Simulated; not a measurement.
# The self-interstitial Ti_i (4-fold void) in TiO2 (Pbcn) at charge 0, part 2 of 2

Aim: the structure, spin and electronic states of Ti_i (4-fold void) in TiO2 (Pbcn) with charge 0. The model is a cell of 96 host atoms with 1 Ti put in.

Plane-wave PAW DFT, r2SCAN; relaxation and single points of a defect supercell.

So far: The starting structure; Geometry, r2SCAN.

## (3) Single point on the relaxed structure

Level of this step: plane-wave PAW DFT, r2SCAN; single point of a neutral defect supercell on the structure relaxed with r2SCAN; PAW set soft_1.

The relaxed structure is kept and the sampling changed to a 2×2×2 shifted mesh. This run also reports how far each state near the gap is spread, and the spin density at the nuclei.

The sampling is now a 2×2×2 shifted mesh.

File q0_M2.point/input.yaml:

```yaml
crystal:
  checkpoint: "../q0_M2.relax.run"
  host: checkpoint
basis:
  ecutwfc: 500
  xc_grid: 2
hamiltonian:
  xc: r2scan
  pseudopotentials: { kind: paw, paw: { folder: soft_1 } }
kpoints:
  mp_grid: { grid: [2, 2, 2], shift: [0.5, 0.5, 0.5] }
magnetization:
  spin_polarized: true
  initial_magnetization: 2
  spin_locking: { lock_magnetization: hard }
scf:
  occupations: { method: fermi_dirac, width: 0.01 }
  max_iter: 60
output:
  forces: true
  eigenvalues: true
  charged_corrections:
    epsilon: [8.12, 6.56, 7.66]
    static_epsilon: [96.87, 32.6, 88.33]
    defect_position: [0.312369, 0.062218, 0.378465]
  eigenstates: { localisation: true }
  populations: true
  efg: {}
  band_densities: [{ bands: [v1, v1] }, { bands: [c1, c1] }]
  write_density: true
  write_potential: true
  volumetric_format: npy
  elf: true
checkpoint:
  read: "../q0_M2.relax.run"
  write: "../q0_M2.point.run"
  compress: false
  write_wavefunctions: false
  write_every: 100000
```

Launch:

```bash
> dft run input.yaml --threads 5 --pin off --max-ram 37683MiB --backend cuda --events-out ev --progress --plain --runs-dir out
```

Numbers of over 12 decimals in the logs are rounded to 6 here.

Output:

```text
[...]
crystal.checkpoint: the structure is that of <dir>, a `relax` run, at its step 13: its result, under r2scan at a charge of 0 e; 97 atoms read, 0 with a starting moment; crystal.structure_sha256 for this input is
[...]
concurrent solve slots: 4 of 5 are kept, ahead of what memory takes: no pass of the eigensolver takes more rounds on 4
[...]
GPU FFT provider: cuFFT
GPU libraries: cuBLAS 13.8.2, cuFFT 12.4.0, cuSOLVER 12.3.4
Crystal: 97 atoms, lattice volume = 981.528 Å³
Basis set: ecut = 500 eV, 24899 PW (Γ), exchange–correlation on 144×162×144 points (8 copies of the dense FFT grid, shifted against one another)
Bands: 488, of which v1, the nominal top of the filled ones, is band 390 counted from 1 (389 counted from 0)
Symmetry: 1 space group operations
[...]
k-points: 4 of 8 (time reversal used)
[...]
Stability of the state it starts from, as read at its close in the collinear treatment: not read, because the mixer in use, unlike msr1, does not test its closes by its own steps (another_mixer); its run was given moments
Starting moments: Σ|m| = 2 μB on 97 of 97 sites; this step starts from the density that it was given
[...]
GPU buffer pool allocated for 419904 grid points (all kernels)
[...]
SCF iter  12: F=-119187.178836 eV  HF=-119187.178836 eV  |F-HF|=1.63e-8  |Δ(HF+E_count)|=   4.11e-8  Δρ=8.92e-7 (↑8.92e-7 ↓8.49e-7)  dr2=1.59e-8  dr2_τ=5.02e-10  dr2_m=6.61e-10  M=2.000 μB ∫|m|=2.577 μB  ethr=6.11e-12  ⟨swp⟩=10.0  Hψ=21710  notcnv=0
SCF 1 converged in 12 iterations: F = -119187.178836 eV  dr2 = 1.59e-8
[...]
this state was not tested for a lower state beside it, because the mixer in use, unlike msr1, does not test its closes by its own steps (another_mixer; see scf.mixing.algorithm and scf.lower_state_search)
SCF converged after 12 iterations
Magnetization: 2.0000 μB (391.0000 up, 389.0000 down)
Absolute magnetization: 2.5882 μB (∫|ρ↑−ρ↓|, with the PAW one-centre terms)
[...]
Per-site moments (μB) at R_I (Å): [(0.010016, 0.762019), (0.017371, 0.769627), (0.238388, 0.781421), [... 94 left out ...]
Free energy (F): -119187.178836 eV
[...]
Internal energy: -119187.177945 eV  (E = F + TS)
E sigma→0 (E₀):  -119187.178390 eV
Entropy (-TS):   -0.000891 eV (-0.009 meV/atom)
Fermi energy:    11.985930 (↑ 11.986018, ↓ 11.795870) eV
[...]
--- Forces (eV/Å), atoms counted from 1 ---
  atom   1  Ti    -0.00052020    -0.00353799    -0.03083049
  atom   2  Ti    -0.00697237    -0.02139026    -0.03046163
  [... 6 atoms left out ...]
  atom   9  O     -0.01049988     0.02343938     0.00191345
  atom  10  O     -0.00006401    -0.02120844    -0.05463867
  [... 1 atom left out ...]
  atom  12  O     -0.00895473     0.01490646     0.02060437
  [... 2 atoms left out ...]
  atom  15  Ti    -0.00981368     0.02085517    -0.01719308
  [... 7 atoms left out ...]
  atom  23  O      0.00377678    -0.02312337     0.02757863
  [... 1 atom left out ...]
  atom  25  Ti     0.02110794     0.00935860    -0.01597577
  [... 4 atoms left out ...]
  atom  30  O     -0.01405070    -0.00484297     0.03893675
  atom  31  O      0.01731424    -0.00848790    -0.01511925
  [... 20 atoms left out ...]
  atom  52  Ti    -0.01876936     0.02413692     0.01995783
  [... 44 atoms left out ...]
  atom  97  Ti     0.01600506    -0.01861221     0.00289608
  max |Σ_I F_I| component: 6.27e-3 eV/Å
--- PAW observables at the nuclei: V_zz in 10²¹ V/m², potentials from the cell's mean, atoms counted from 1 ---
  [... 16 lines on atoms farther from the defect left out ...]
  atom   9  O  V_zz =    +2.228802   η = 0.6026   by run symmetry: allowed
            electrostatic potential = -625.147213 V   contact ρ = 2155.710231 e/Å³   contact ρ_s (e/Å³): all electrons -0.003472, valence -0.000213
  atom  10  O  V_zz =    -3.340325   η = 0.3816   by run symmetry: allowed
[...]
atom  12  O  V_zz =    +2.306535   η = 0.6858   by run symmetry: allowed
[...]
atom  15  Ti V_zz =    +2.185617   η = 0.7734   by run symmetry: allowed
[...]
atom  23  O  V_zz =    -3.348395   η = 0.3960   by run symmetry: allowed
[...]
atom  25  Ti V_zz =    +1.222560   η = 0.8958   by run symmetry: allowed
[...]
atom  30  O  V_zz =    -3.292138   η = 0.5654   by run symmetry: allowed
[...]
atom  31  O  V_zz =    -3.315831   η = 0.5600   by run symmetry: allowed
[...]
atom  52  Ti V_zz =    +2.911865   η = 0.0394   by run symmetry: allowed
[...]
atom  97  Ti V_zz =    -4.557841   η = 0.2744   by run symmetry: allowed
[...]
--- Band table (eV; the first three rows and the last of 8) ---
[...]
[... further k-points left out ...]
--- Löwdin populations: 97 sites ---
  site symbol       q [e]    m [muB]
     0     Ti     10.5240     0.0170
     1     Ti     10.5152     0.0264
  [... 6 atoms left out ...]
     8      O      6.7503     0.0017
     9      O      6.7628    -0.0072
  [... 1 atom left out ...]
    11      O      6.7521     0.0022
  [... 2 atoms left out ...]
    14     Ti     10.6068     0.3760
  [... 7 atoms left out ...]
    22      O      6.7646    -0.0065
  [... 1 atom left out ...]
    24     Ti     10.6539     0.4269
  [... 4 atoms left out ...]
    29      O      6.7422    -0.0075
    30      O      6.7431    -0.0080
  [... 20 atoms left out ...]
    51     Ti     10.6092    -0.0284
  [... 44 atoms left out ...]
    96     Ti     10.9085     0.2511
  spilling = 0.003226 (of n_electrons = 780.000000)
--- Band densities, each state counted as filled ---
  window                                       electrons  max residual (eV)  cut levels
  bands: [v1, v1]                    1.000000 + 1.000000             1.3e-4           0
  bands: [c1, c1]                    1.000000 + 1.000000             1.2e-4           0
```

Wall time 33 s (1 × NVIDIA H100 80GB HBM3 with 5 threads of AMD EPYC 7R13 (Zen 3), shared host); peak memory 3.6 GiB; 2.2 min of CPU time.

In the SCF lines HF is the Harris–Foulkes energy and dr2 the Hartree energy of the density residual, in eV; the loop may stop once dr2 is under the threshold and the program's other checks hold. Hψ counts applications of the Hamiltonian.

Under r2SCAN at a 2×2×2 shifted mesh the largest force component on this structure is 0.06 eV/Å.

States next to the filling edge at the first k-point, on the run's own zero (eigenstates.tsv). The participation number counts the atoms that a state is spread over, of 97; bands count from 0.

```csv
spin,band,energy (eV),occupation,participation,largest share on,share
down,383,8.584,1.00,48.0,O44,0.04
down,384,8.612,1.00,42.8,O72,0.05
down,385,8.634,1.00,40.1,O84,0.05
down,386,8.649,1.00,34.9,O6,0.06
down,387,8.720,1.00,53.2,O56,0.03
down,388,11.511,1.00,10.8,Ti97,0.22
down,389,12.075,0.00,27.1,Ti73,0.07
down,390,12.103,0.00,28.7,Ti28,0.07
down,391,12.124,0.00,38.8,Ti73,0.05
down,392,12.142,0.00,36.7,Ti62,0.05
down,393,12.155,0.00,37.9,Ti27,0.05
up,385,8.634,1.00,39.9,O84,0.05
up,386,8.650,1.00,35.2,O6,0.06
up,387,8.723,1.00,53.1,O56,0.03
up,388,11.313,1.00,10.6,Ti97,0.20
up,389,11.651,1.00,11.8,Ti25,0.17
up,390,11.924,1.00,13.4,Ti15,0.17
up,391,12.031,0.01,29.5,Ti25,0.07
up,392,12.073,0.00,28.5,Ti28,0.06
up,393,12.086,0.00,34.1,Ti13,0.07
up,394,12.118,0.00,37.6,Ti73,0.05
up,395,12.130,0.00,34.6,Ti27,0.06
```

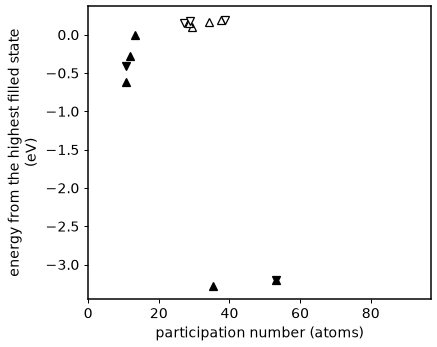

States next to the filling edge at the first k-point: energy against spread. Filled marks are occupied, open marks empty; triangles up and down are the spins.

Under r2SCAN at the first k-point of a 2×2×2 shifted mesh, the highest filled state is spin up, spread over 13 of 97 atoms, and the lowest empty one, 0.11 eV above it, is spin up, spread over 29 of 97 atoms.

Valence electrons by atom (Löwdin), nearest atoms first, with the excess over far atoms of the same element, which can also hold differences between inequivalent host sites (the log counts sites from 0):

```
atom  distance from the centre (Å)  electrons  excess
Ti97                          0.56     10.909   0.393
 O23                          1.68      6.765   0.057
  O9                          1.70      6.750   0.042
 O31                          1.74      6.743   0.035
Ti52                          1.98     10.609   0.093
 O12                          2.27      6.752   0.044
 O30                          2.38      6.742   0.034
 O10                          2.40      6.763   0.055
```

The largest moments in the atoms' spheres: Ti25 0.29, Ti15 0.25, Ti3 0.24, Ti97 0.16, Ti13 0.14, Ti50 0.03 μB.

Contact couplings A = (2/3) μ0 ge μB gN μN ρs / (2S h), for each element's most abundant magnetic isotope:

| atom | isotope | distance from the centre (Å) | contact spin density (e/Å³) | A (MHz) |
| --- | --- | --- | --- | --- |
| Ti25 | 47Ti | 2.80 | -0.378 | 7.1 |
| Ti15 | 47Ti | 2.85 | -0.330 | 6.2 |
| Ti3 | 47Ti | 2.89 | -0.323 | 6.0 |
| Ti97 | 47Ti | 0.56 | -0.277 | 5.2 |
| Ti13 | 47Ti | 5.74 | -0.176 | 3.3 |
| O43 | 17O | 4.29 | 0.0270 | -1.2 |
| O42 | 17O | 4.66 | 0.0266 | -1.2 |
| O22 | 17O | 3.71 | -0.0222 | 1.0 |
| O11 | 17O | 3.38 | -0.0216 | 1.0 |
| O10 | 17O | 2.40 | -0.0212 | 1.0 |

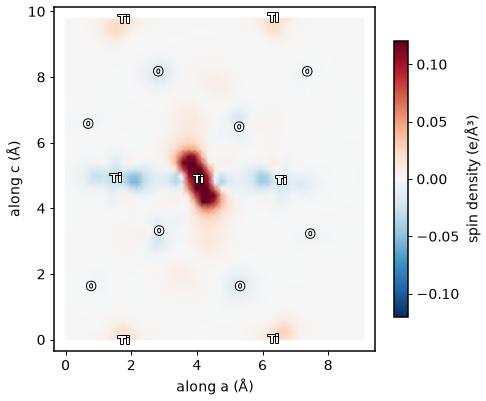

Spin density in the ac plane at fractional y = 0.062, through the centre, with atoms of Ti and O within 0.45 Å of it.

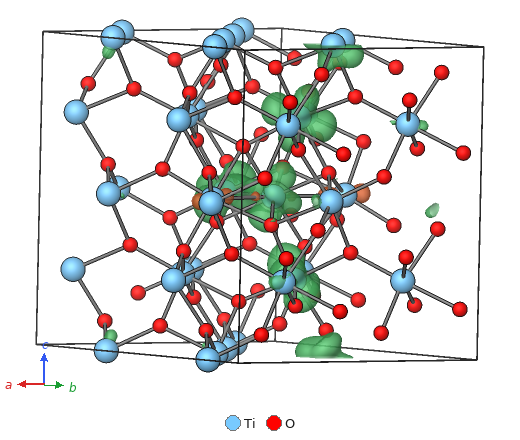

Surfaces of spin density = ±0.029 e/Å³, which hold about 50 % of the integral of its size. The two colours are the two signs.

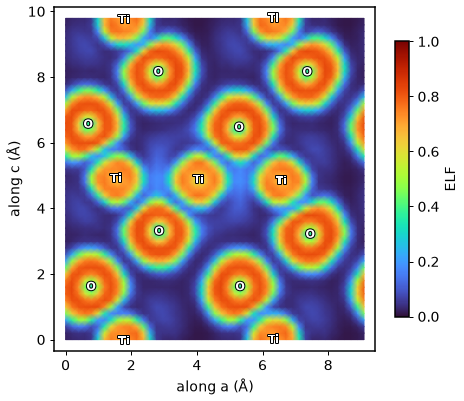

ELF in the ac plane at fractional y = 0.062, through the centre, with atoms of Ti and O within 0.45 Å of it. It is the smooth field of the valence electrons, not physical close to the nuclei.

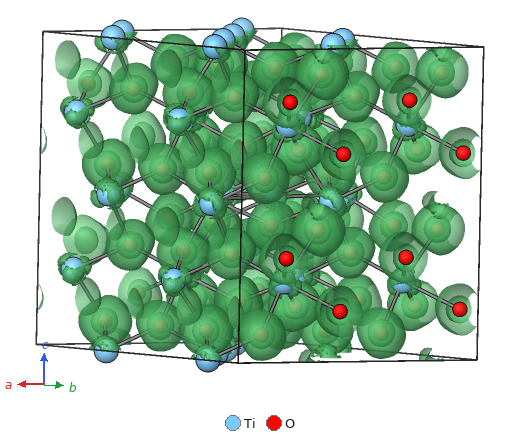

Surface of ELF = 0.76.

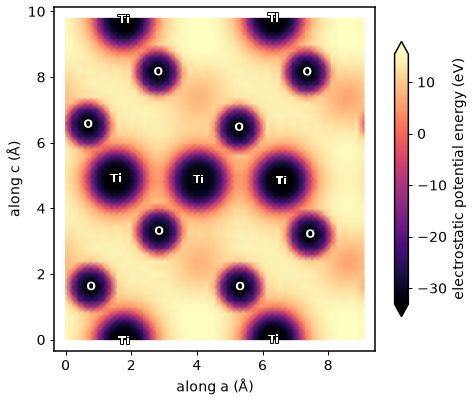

Electrostatic potential energy in the ac plane at fractional y = 0.062, through the centre, with atoms of Ti and O within 0.45 Å of it. With pseudopotentials it is smooth inside the atoms' cores, unlike the true potential.

From the caveats of place-levels on the r2SCAN run of this state at a 2×2×2 shifted mesh, each cut to its opening words:

- charge 0 (2 μB): its displacements don't fall off away from the defect: farther atoms stand 0.014 Å off the host's places
- charge 0 (2 μB): flagged: stability check not made

## (4) What came out

- charge: 0
- total moment: 2.00 μB, locked in the input
- energy gained in the first finished relaxation of this state as set up: 12.63 eV, from the start as set up
- largest displacement from the places given at the start: 0.57 Å
- neighbours of Ti97: O 1.97, O 1.97, O 1.97, O 1.98, O 2.00, O 2.00 Å
- highest filled state at the first k-point: spin up, spread over 13 of 97 atoms
- lowest empty state at the first k-point: 0.11 eV above it, spin up, spread over 29 of 97 atoms
- largest moment in an atom's sphere: 0.29 μB on Ti25
- largest contact hyperfine coupling: 7.1 MHz (47Ti, Ti25)

At charge 0 the cell relaxes by 12.63 eV from its start (a figure that depends in part on that start) in its first finished relaxation; after the last one (r2SCAN) atoms stand up to 0.57 Å from the places given at the start; at the first k-point the highest filled state is spread over 13 of 97 atoms and the lowest empty one lies 0.11 eV above it. place-levels (r2SCAN) holds charge 0 at 2 μB (lowest) and 0 μB (0.08 eV over the lowest), and puts (+1/0) at 3.08 eV above the valence top, with a gap of 3.05 eV. The energy fell by 12.627 eV from the randomly displaced start; against the sites as typed, Ti97 ends farthest off, by 0.57 Å, once the mean shift is taken out. What this leaves open: r2SCAN makes the gap too small and tends to spread out bound carriers.

[Logs are printed without paths, hosts, clocks, repeated set-up lines and the standing remarks that a program may print on its own settings, such as how far it seeks lower states.]

[Hosts, paths, dates, database ids (printed as entryN), source tags and the programs' standing remarks are cut or masked in the printed files.]

[A defect's name tells the site on which it was built; relaxed atoms can leave that site.]

[For some hosts the program warned that the k-mesh of the response run may be too coarse for force constants and the static dielectric constant; such warnings are not shown here.]
